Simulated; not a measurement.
# CH4Si (triplet): inputs that go wrong

2 inputs are run for CH4Si (triplet) as typed; the log has to tell whether the result can be used and what must change.

Program: an electronic-structure code, Gaussian basis. Level of theory: the settings change from run to run. These are calculated values, not measurements.

23 further runs of the same task are left out: 10 that didn't finish, 13 set aside as unsound or not needed.

## 1. The system

The geometry is a PBE0/def2-TZVP stationary point (not a proven minimum).

6 atoms, charge 0, spin multiplicity 3.

Atoms are counted from 1 here; the program's logs count them from 0.

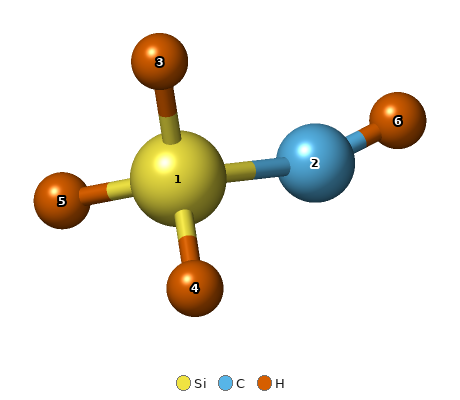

The geometry (silicon yellow, carbon blue, hydrogen orange); atoms are numbered from 1 in the order of the file.

As a file:

```xyz
6
charge 0, multiplicity 3
Si    0.0000    0.0155    0.5207
C     0.0000   -0.0679   -1.2849
H     0.0000    1.4324    0.9821
H     1.2072   -0.6637    1.0635
H    -1.2072   -0.6637    1.0635
H     0.0000    0.2722   -2.3081
```

## 2. Try 1

in.yaml

```yaml
crystal:
  periodic: [false, false, false]
  atoms:
    - {symbol: Si, position_ang: [0.000000, 0.015493, 0.520743]}
    - {symbol: C, position_ang: [0.000000, -0.067882, -1.284914]}
    - {symbol: H, position_ang: [0.000009, 1.432439, 0.982077]}
    - {symbol: H, position_ang: [1.207154, -0.663745, 1.063509]}
    - {symbol: H, position_ang: [-1.207163, -0.663730, 1.063509]}
    - {symbol: H, position_ang: [0.000002, 0.272219, -2.308057]}
basis:
  gaussian: {orbitals: 6-31G}
magnetization: {spin_polarized: false, initial_magnetization: 2}
correlation: {active_space: {window: {electrons: 4, orbitals: 4}, states: [{multiplicity: 3, weights: [1, 1]}], root: 2}}
```

On the command line:

```sh
dft run in.yaml --threads 1 --pin off --events-out ev --progress --plain --max-ram 2393MiB
```

Output:

```text
Error: the active space averages no state 2, counted from zero
```

Wall time 0.03 s (1 thread of Arm Neoverse V1, shared host).

What is wrong: The run was refused. The root asked for lies beyond the states averaged. To mend it, average more states or name a lower root.

## 3. Try 2

in.yaml

```yaml
crystal:
  periodic: [false, false, false]
  atoms:
    - {symbol: Si, position_ang: [0.000000, 0.008199, 0.275577]}
    - {symbol: C, position_ang: [0.000000, -0.035923, -0.679976]}
    - {symbol: H, position_ang: [0.000005, 0.758047, 0.519715]}
    - {symbol: H, position_ang: [0.638826, -0.351254, 0.562809]}
    - {symbol: H, position_ang: [-0.638831, -0.351246, 0.562809]}
    - {symbol: H, position_ang: [0.000001, 0.144058, -1.221424]}
basis:
  gaussian: {orbitals: 6-31G}
magnetization: {spin_polarized: true, initial_magnetization: 2}
correlation: {method: mp2, electrons: valence}
scf: {lower_state_search: off}
output: {forces: true}
```

Same command.

Output, cut to the lines that bear on the results:

```text
Functional definition: HF
  name "HF"
  cite "Fock, Z. Phys. 61, 126 (1930) doi:10.1007/BF01340294"
  parent pbe
[...]
400 factors; integrals over basis functions are off by at most 1.5e-4 eV
[...]
mean field -8843.05675192 eV, -324.9763415939 hartree, gradient 7.4e-6 eV, S^2 2.037016; 0 other end points of the search recorded, 0 dependent functions left out
6 core orbitals not correlated: weight in the atoms' cores, before any rotation towards them, 0.998 or more for the frozen orbitals, at most 0.001 for the correlated occupied ones
reference -8843.05675192 eV, -324.9763415939 hartree; 7, 5 occupied and 17, 19 virtual orbitals, 400 factors
second order -2.84879264 eV of doubles, -0.00000000 eV of singles
[...]
Total energy: -8845.90554456 eV, -325.0810327925 hartree
Atom 0 at     0.000000     0.008199     0.275577 Å, force     0.000009     3.360772   101.946422 eV/Å
Atom 1 at     0.000000    -0.035923    -0.679976 Å, force    -0.000240   -38.671227   -88.816160 eV/Å
Atom 2 at     0.000005     0.758047     0.519715 Å, force     0.000475    73.640887    25.637706 eV/Å
Atom 3 at     0.638826    -0.351254     0.562809 Å, force    62.648505   -35.245210    31.631227 eV/Å
Atom 4 at    -0.638831    -0.351246     0.562809 Å, force   -62.648971   -35.244396    31.631212 eV/Å
Atom 5 at     0.000001     0.144058    -1.221424 Å, force     0.000221    32.159173  -102.030408 eV/Å
Dipole moment:     0.000001     0.094622    -0.004502 e Å
Checks for a lower state left out: starts, cluster_reference, orbital_swaps, neighbouring_geometries, increment
```

It took 0.48 s on 1 thread of Arm Neoverse V1, shared host.

**Diagnosis.** The run converged, which proves nothing about the input. The coordinates are scaled by the bohr-ångström factor. The shortest distance is 0.57 Å, against 1.08 Å in the geometry of step 1. Its energy belongs to another geometry. Cure: restore the coordinates in ångström.

## 4. Summary

```
try              level      ended                                                   cause    time
  1  CASSCF(4,4)/6-31G    refused      the root asked for lies beyond the states averaged  0.03 s
  2   MP2 on UHF/6-31G  converged  the coordinates are scaled by the bohr-ångström factor  0.48 s
```

1 refused, 1 converged. The input that converges on a wrong geometry or spin is the dangerous one: no error points at it, so geometry and ⟨S²⟩ have to be checked.
